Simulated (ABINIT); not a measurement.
# Hubbard response calculation, with input and output: MnAgO$_{2}$ (part 1 of 4)

MnAgO$_{2}$ (C2/m, 4 atoms in the cell), computed with Kohn-Sham DFT of a periodic cell, LDA, DFT+U, JTH PAW LDA v2.0, spin-polarised (ABINIT 10.8.3).

The structure derives from a Materials Project entry.

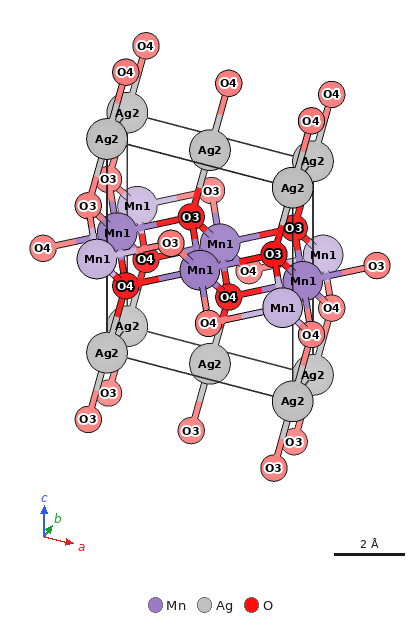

Figure 1. The input geometry (ball-and-stick view of the cell 2 times as large as that of the calculation, set on its symmetry axes, seen slightly off an axis; neighbours outside the cell are drawn fainter; atoms are numbered from 1 in the order of the input). An atom can appear more than once, as a periodic image.

## Input
```
ndtset 3

pp_dirpath "./"
pseudos "Mn.LDA_PW-JTH.xml, Ag.LDA_PW-JTH.xml, O.LDA_PW-JTH.xml"

structure "poscar:POSCAR"
natom 4
chkprim 0
chksymtnons 0
tolsym 1.0e-6

ecut 22.0
pawecutdg 44.0

kptopt 2
ngkpt 5 5 2
nshiftk 1
shiftk 0.0 0.0 0.0

ixc 7

nband 24
occopt 3
tsmear 0.05 eV

nsppol 2
spinat
     0.0000000000     0.0000000000     4.0000000000
     0.0000000000     0.0000000000     0.0000000000
     0.0000000000     0.0000000000     0.0000000000
     0.0000000000     0.0000000000     0.0000000000
nsym 1

usepawu 1
lpawu 2 -1 -1
upawu 2.0 0.0 0.0 eV
jpawu 0.0 0.0 0.0 eV
dmatpuopt 3

nstep 120
tolvrs 1.0e-9

prteig 0
prtebands 0
prtden 0
prtwf 0

irdwfk 1
macro_uj 1
pawujat 1
pawujv1 -0.1 eV
pawujv2 0.05 eV
pawujv3 0.1 eV
```

## File POSCAR
```
MnAgO2
1.0
    2.7740408469     -1.4515933756      0.0000000000
    2.7740408469      1.4515933756      0.0000000000
   -1.3125164106      0.0000000000      6.2114510752
Mn Ag O
1 1 2
Direct
    0.5000000000      0.5000000000      0.5000000000  Mn
    0.0000000000      0.0000000000      0.0000000000  Ag
    0.8990089400      0.8990089400      0.6643830400  O
    0.1009910600      0.1009910600      0.3356169600  O
```

## File gs.abi
```
pp_dirpath "./"
pseudos "Mn.LDA_PW-JTH.xml, Ag.LDA_PW-JTH.xml, O.LDA_PW-JTH.xml"

structure "poscar:POSCAR"
natom 4
chkprim 0
chksymtnons 0
tolsym 1.0e-6

ecut 22.0
pawecutdg 44.0

kptopt 2
ngkpt 5 5 2
nshiftk 1
shiftk 0.0 0.0 0.0

ixc 7

nband 24
occopt 3
tsmear 0.05 eV

nsppol 2
spinat
     0.0000000000     0.0000000000     4.0000000000
     0.0000000000     0.0000000000     0.0000000000
     0.0000000000     0.0000000000     0.0000000000
     0.0000000000     0.0000000000     0.0000000000
nsym 1

usepawu 1
lpawu 2 -1 -1
upawu 2.0 0.0 0.0 eV
jpawu 0.0 0.0 0.0 eV
dmatpuopt 3

nstep 120
tolvrs 1.0e-9

prteig 0
prtebands 0
prtden 0
```

Machine: 1 thread of AMD EPYC (Zen 5), 32 GiB of memory available, shared host.

Command:
```bash
abinit gs.abi > log 2>&1
ln -s gso_WFK runi_DS1_WFK
ln -s gso_WFK runi_DS2_WFK
ln -s gso_WFK runi_DS3_WFK
abinit run.abi > log 2>&1
lruj runo_DS1_LRUJ.nc runo_DS2_LRUJ.nc runo_DS3_LRUJ.nc > lruj.log 2>&1
```

## The program's output
```
.Version 10.8.3 of ABINIT
 DATASET    1 : space group P1 (#  1); Bravais aP (primitive triclinic)
================================================================================
 Values of the parameters that define the memory need for DATASET  1.
     intxc =       0    ionmov =       0      iscf =      17    lmnmax =      18
     lnmax =       6     mgfft =      54  mpssoang =       3    mqgrid =    3505
     natom =       4  nloc_mem =       2    nspden =       2   nspinor =       1
    nsppol =       2      nsym =       1    n1xccc =       1    ntypat =       3
    occopt =       3   xclevel =       1
       mpw =        1680          nfft =       39366          nkpt =          26
 PAW method is used; the additional fine FFT grid is defined by:
   mgfftf=        72    nfftf =     93312
================================================================================
================================================================================

 DATASET    2 : space group P1 (#  1); Bravais aP (primitive triclinic)
================================================================================
 Values of the parameters that define the memory need for DATASET  2.
     intxc =       0    ionmov =       0      iscf =      17    lmnmax =      18
     lnmax =       6     mgfft =      54  mpssoang =       3    mqgrid =    3505
     natom =       4  nloc_mem =       2    nspden =       2   nspinor =       1
    nsppol =       2      nsym =       1    n1xccc =       1    ntypat =       3
    occopt =       3   xclevel =       1
       mpw =        1680          nfft =       39366          nkpt =          26
 PAW method is used; the additional fine FFT grid is defined by:
   mgfftf=        72    nfftf =     93312
================================================================================
================================================================================

 DATASET    3 : space group P1 (#  1); Bravais aP (primitive triclinic)
================================================================================
 Values of the parameters that define the memory need for DATASET  3.
     intxc =       0    ionmov =       0      iscf =      17    lmnmax =      18
     lnmax =       6     mgfft =      54  mpssoang =       3    mqgrid =    3505
     natom =       4  nloc_mem =       2    nspden =       2   nspinor =       1
    nsppol =       2      nsym =       1    n1xccc =       1    ntypat =       3
    occopt =       3   xclevel =       1
       mpw =        1680          nfft =       39366          nkpt =          26
 PAW method is used; the additional fine FFT grid is defined by:
   mgfftf=        72    nfftf =     93312
================================================================================
================================================================================

--------------------------------------------------------------------------------
------------- Echo of variables that govern the present computation ------------
--------------------------------------------------------------------------------
 -outvars: echo values of preprocessed input variables --------
            acell      1.0000000000E+00  1.0000000000E+00  1.0000000000E+00 Bohr
              amu      5.49380500E+01  1.07868200E+02  1.59994000E+01
         atvshift1      -0.00367   -0.00367   -0.00367   -0.00367   -0.00367
                        -0.00367   -0.00367   -0.00367   -0.00367   -0.00367
                         0.00000    0.00000    0.00000    0.00000    0.00000
                         0.00000    0.00000    0.00000    0.00000    0.00000
                         0.00000    0.00000    0.00000    0.00000    0.00000
                         0.00000    0.00000    0.00000    0.00000    0.00000
                         0.00000    0.00000    0.00000    0.00000    0.00000
                         0.00000    0.00000    0.00000    0.00000    0.00000
         atvshift2       0.00184    0.00184    0.00184    0.00184    0.00184
                         0.00184    0.00184    0.00184    0.00184    0.00184
                         0.00000    0.00000    0.00000    0.00000    0.00000
                         0.00000    0.00000    0.00000    0.00000    0.00000
                         0.00000    0.00000    0.00000    0.00000    0.00000
                         0.00000    0.00000    0.00000    0.00000    0.00000
                         0.00000    0.00000    0.00000    0.00000    0.00000
                         0.00000    0.00000    0.00000    0.00000    0.00000
         atvshift3       0.00367    0.00367    0.00367    0.00367    0.00367
                         0.00367    0.00367    0.00367    0.00367    0.00367
                         0.00000    0.00000    0.00000    0.00000    0.00000
                         0.00000    0.00000    0.00000    0.00000    0.00000
                         0.00000    0.00000    0.00000    0.00000    0.00000
                         0.00000    0.00000    0.00000    0.00000    0.00000
                         0.00000    0.00000    0.00000    0.00000    0.00000
                         0.00000    0.00000    0.00000    0.00000    0.00000
          chkprim           0
      chksymtnons           0
           diemix      4.50000000E-01
        dmatpuopt           3
             ecut      2.20000000E+01 Hartree
           irdwfk           1
              ixc           7
           jdtset        1    2    3
           kptopt           2
         kptrlatt        5    0    0      0    5    0      0    0    2
          kptrlen      2.39942609E+01
            lpawu           2      -1      -1
         macro_uj        1
            natom           4
            nband          24
        natvshift        5
           ndtset           3
            ngfft          27      27      54
          ngfftdg          36      36      72
             nkpt          26
           nspden           2
           nsppol           2
            nstep         120
             nsym           1
           ntypat           3
           occopt           3
        pawecutdg      4.40000000E+01 Hartree
           pawujv1    -3.6749322176E-03 Hartree
           pawujv2     1.8374661088E-03 Hartree
           pawujv3     3.6749322176E-03 Hartree
           prtden           0
        prtebands           0
           prteig           0
            prtwf           0
            rprim      5.2421774627E+00 -2.7431139261E+00  0.0000000000E+00
                       5.2421774627E+00  2.7431139261E+00  0.0000000000E+00
                      -2.4802965518E+00  0.0000000000E+00  1.1737941377E+01
          spgroup           1
           spinat      0.0000000000E+00  0.0000000000E+00  4.0000000000E+00
                       0.0000000000E+00  0.0000000000E+00  0.0000000000E+00
                       0.0000000000E+00  0.0000000000E+00  0.0000000000E+00
                       0.0000000000E+00  0.0000000000E+00  0.0000000000E+00
           tolsym      1.00000000E-06
           tolvrs      1.00000000E-09
           tsmear      1.83746611E-03 Hartree
            typat      1  2  3  3
            upawu      7.34986444E-02  0.00000000E+00  0.00000000E+00 Hartree
          usepawu           1
           useylm           1
           xangst      2.1177826416E+00 -3.6921325251E-17  3.1057255376E+00
                       0.0000000000E+00  0.0000000000E+00  0.0000000000E+00
                       4.1157613997E+00 -7.4841455073E-17  4.1267827482E+00
                       1.1980388355E-01  3.2058282957E-17  2.0846683270E+00
            xcart      4.0020291868E+00 -6.9771192931E-17  5.8689706883E+00
                       0.0000000000E+00  0.0000000000E+00  0.0000000000E+00
                       7.7776618449E+00 -1.4142985295E-16  7.7984891751E+00
                       2.2639652873E-01  6.0581374856E-17  3.9394522015E+00
             xred      5.0000000000E-01  5.0000000000E-01  5.0000000000E-01
                       0.0000000000E+00  0.0000000000E+00  0.0000000000E+00
                       8.9900894000E-01  8.9900894000E-01  6.6438304000E-01
                       1.0099106000E-01  1.0099106000E-01  3.3561696000E-01
            znucl       25.00000   47.00000    8.00000

================================================================================

 chkinp: Checking input parameters for consistency, jdtset=   1.

 chkinp: Checking input parameters for consistency, jdtset=   2.

 chkinp: Checking input parameters for consistency, jdtset=   3.

================================================================================
== DATASET  1 ==================================================================

--- !DatasetInfo
iteration_state: {dtset: 1, }
dimensions: {natom: 4, nkpt: 26, mband: 24, nsppol: 2, nspinor: 1, nspden: 2, mpw: 1680, }
cutoff_energies: {ecut:  22.0, pawecutdg:  44.0, }
electrons: {nelect:   3.80000000E+01, charge:   0.00000000E+00, occopt:   3.00000000E+00, tsmear:   1.83746611E-03, }
meta: {optdriver: 0, ionmov: 0, optcell: 0, iscf: 17, paral_kgb: 0, }
...

 Exchange-correlation functional for the present dataset will be:
  LDA: Perdew-Wang 92 LSD fit to Ceperley-Alder data - ixc=7
  J.P.Perdew and Y.Wang, PRB 45, 13244 (1992)

 Real(R)+Recip(G) space primitive vectors, cartesian coordinates (Bohr,Bohr^-1):
 R(1)=  5.2421775 -2.7431139  0.0000000  G(1)=  0.0953802 -0.1822746  0.0201544
 R(2)=  5.2421775  2.7431139  0.0000000  G(2)=  0.0953802  0.1822746  0.0201544
 R(3)= -2.4802966  0.0000000 11.7379414  G(3)=  0.0000000  0.0000000  0.0851938
 Unit cell volume ucvol=  3.3758061E+02 bohr^3
 Angles (23,13,12)=  1.00554899E+02  1.00554899E+02  5.52441079E+01 degrees

 Coarse grid specifications (used for wave-functions):

 getcut: wavevector=  0.0000  0.0000  0.0000  ngfft=  27  27  54
         ecut(hartree)=     22.000   => boxcut(ratio)=   2.08294

 Fine grid specifications (used for densities):

 getcut: wavevector=  0.0000  0.0000  0.0000  ngfft=  36  36  72
         ecut(hartree)=     44.000   => boxcut(ratio)=   2.01012

--- Pseudopotential description ------------------------------------------------
- pspini: atom type   1  psp file is ./Mn.LDA_PW-JTH.xml
 Pseudopotential format is: paw10
 basis_size (lnmax)=  6 (lmn_size= 18), orbitals=   0   0   1   1   2   2
 Spheres core radius: rc_sph= 2.11191681
 Shapefunction is SIN type: shapef(r)=[sin(pi*r/rshp)/(pi*r/rshp)]**2
 Radius for shape functions =  1.80270168
 Compensation charge density is not taken into account in XC energy/potential

- pspini: atom type   2  psp file is ./Ag.LDA_PW-JTH.xml
 Pseudopotential format is: paw10
 basis_size (lnmax)=  6 (lmn_size= 18), orbitals=   0   0   1   1   2   2
 Spheres core radius: rc_sph= 2.51516130
 Shapefunction is BESSEL type: shapef(r,l)=aa(1,l)*jl(q(1,l)*r)+aa(2,l)*jl(q(2,l)*r)
 Radius for shape functions =  2.20290272
 Compensation charge density is not taken into account in XC energy/potential

- pspini: atom type   3  psp file is ./O.LDA_PW-JTH.xml
 Pseudopotential format is: paw10
 basis_size (lnmax)=  4 (lmn_size=  8), orbitals=   0   0   1   1
 Spheres core radius: rc_sph= 1.41465230
 Shapefunction is SIN type: shapef(r)=[sin(pi*r/rshp)/(pi*r/rshp)]**2
 Radius for shape functions =  1.20231231
 Compensation charge density is not taken into account in XC energy/potential

   2.96998230E+03                                ecore*ucvol(ha*bohr**3)
--------------------------------------------------------------------------------

-inwffil : will read wavefunctions from disk file runi_DS1_WFK

 ******************************************
 DFT+U Method used: FLL
 ******************************************

================================================================================

--- !BeginCycle
iteration_state: {dtset: 1, }
solver: {iscf: 17, nstep: 120, nline: 4, wfoptalg: 10, }
tolerances: {tolvrs: 1.00E-09, }
...

     iter   Etot(hartree)      deltaE(h)  residm     nres2   difmagsph maxmagsph
 ETOT  1  -175.54078312997    -1.755E+02 7.027E-08 1.301E-02 3.634E+00 3.634E+00
 ETOT  2  -175.54077057794     1.255E-05 7.458E-07 7.763E-03 1.587E-03 3.632E+00
 ETOT  3  -175.54075935894     1.122E-05 3.427E-06 3.622E-04 6.183E-04 3.632E+00
 ETOT  4  -175.54076000481    -6.459E-07 4.512E-07 2.627E-04 3.210E-04 3.632E+00
 ETOT  5  -175.54075976379     2.410E-07 1.598E-07 1.279E-04 7.578E-05 3.632E+00
 ETOT  6  -175.54075959865     1.651E-07 1.005E-07 2.654E-06 1.488E-04 3.632E+00
 ETOT  7  -175.54075959694     1.712E-09 3.149E-08 1.154E-06 1.349E-05 3.632E+00
 ETOT  8  -175.54075959882    -1.876E-09 4.064E-08 2.882E-06 1.622E-05 3.632E+00
 ETOT  9  -175.54075959520     3.617E-09 1.003E-08 1.771E-07 2.621E-05 3.632E+00
 ETOT 10  -175.54075959518     1.546E-11 1.069E-08 6.246E-08 5.376E-06 3.632E+00
 ETOT 11  -175.54075959517     1.830E-11 2.808E-09 4.612E-09 5.932E-06 3.632E+00
 ETOT 12  -175.54075959519    -2.206E-11 2.974E-09 2.739E-09 1.320E-06 3.632E+00
 ETOT 13  -175.54075959522    -2.831E-11 7.498E-10 1.534E-09 1.360E-06 3.632E+00
 ETOT 14  -175.54075959522    -6.338E-12 7.662E-10 5.263E-10 8.856E-07 3.632E+00

 At SCF step   14       nres2   =  5.26E-10 < tolvrs=  1.00E-09 =>converged.

 Cartesian components of stress tensor (hartree/bohr^3)
  sigma(1 1)=  2.03937804E-04  sigma(3 2)=  3.49372251E-12
  sigma(2 2)=  2.37534480E-04  sigma(3 1)= -7.78150227E-06
  sigma(3 3)=  3.52993858E-04  sigma(2 1)=  3.33328525E-12

--- !ResultsGS
iteration_state: {dtset: 1, }
comment   : Summary of ground state results
lattice_vectors:
- [  5.2421775,  -2.7431139,   0.0000000, ]
- [  5.2421775,   2.7431139,   0.0000000, ]
- [ -2.4802966,   0.0000000,  11.7379414, ]
lattice_lengths: [   5.91651,    5.91651,   11.99713, ]
lattice_angles: [100.555, 100.555,  55.244, ] # degrees, (23, 13, 12)
lattice_volume:   3.3758061E+02
convergence: {deltae: -6.338E-12, res2:  5.263E-10, residm:  7.662E-10, diffor: null, }
etotal    :  -1.75540760E+02
entropy   :   0.00000000E+00
fermie    :   1.68479794E-01
cartesian_stress_tensor: # hartree/bohr^3
- [  2.03937804E-04,   3.33328525E-12,  -7.78150227E-06, ]
- [  3.33328525E-12,   2.37534480E-04,   3.49372251E-12, ]
- [ -7.78150227E-06,   3.49372251E-12,   3.52993858E-04, ]
pressure_GPa:  -7.7913E+00
xred      :
- [  5.0000E-01,   5.0000E-01,   5.0000E-01, Mn]
- [  0.0000E+00,   0.0000E+00,   0.0000E+00, Ag]
- [  8.9901E-01,   8.9901E-01,   6.6438E-01,  O]
- [  1.0099E-01,   1.0099E-01,   3.3562E-01,  O]
cartesian_forces: # hartree/bohr
- [  5.75189430E-10,   6.16053772E-10,   1.62638270E-08, ]
- [  3.01934947E-11,  -1.54204546E-09,  -6.09915914E-09, ]
- [  1.80795408E-03,   6.17794140E-10,   4.37308239E-04, ]
- [ -1.80795468E-03,   3.08197544E-10,  -4.37318404E-04, ]
force_length_stats: {min:   6.29114918E-09, max:   1.86009342E-03, mean:   9.30051609E-04, }
...

 Integrated electronic and magnetization densities in atomic spheres:
 ------------------------------------------------------------------------------------------------------------
 Radius=ratsph(iatom), smearing ratsm=  0.0000. Diff(up-dn)=approximate z local magnetic moment.
    Atom    Radius    up_density   dn_density  Total(up+dn)  Diff(up-dn)
    1 Mn   2.11192     8.380676     4.748282     13.128958     3.632394
    2 Ag   2.51516     4.920120     4.882272      9.802392     0.037848
    3  O   1.41465     2.277019     2.235435      4.512453     0.041584
    4  O   1.41465     2.277019     2.235435      4.512454     0.041584
```

The ABINIT run behind this (4 atoms in its input) took 3.3 min (wall time) on one thread of AMD EPYC 9R45 (Zen 5). The machine was shared, so the time is rough.
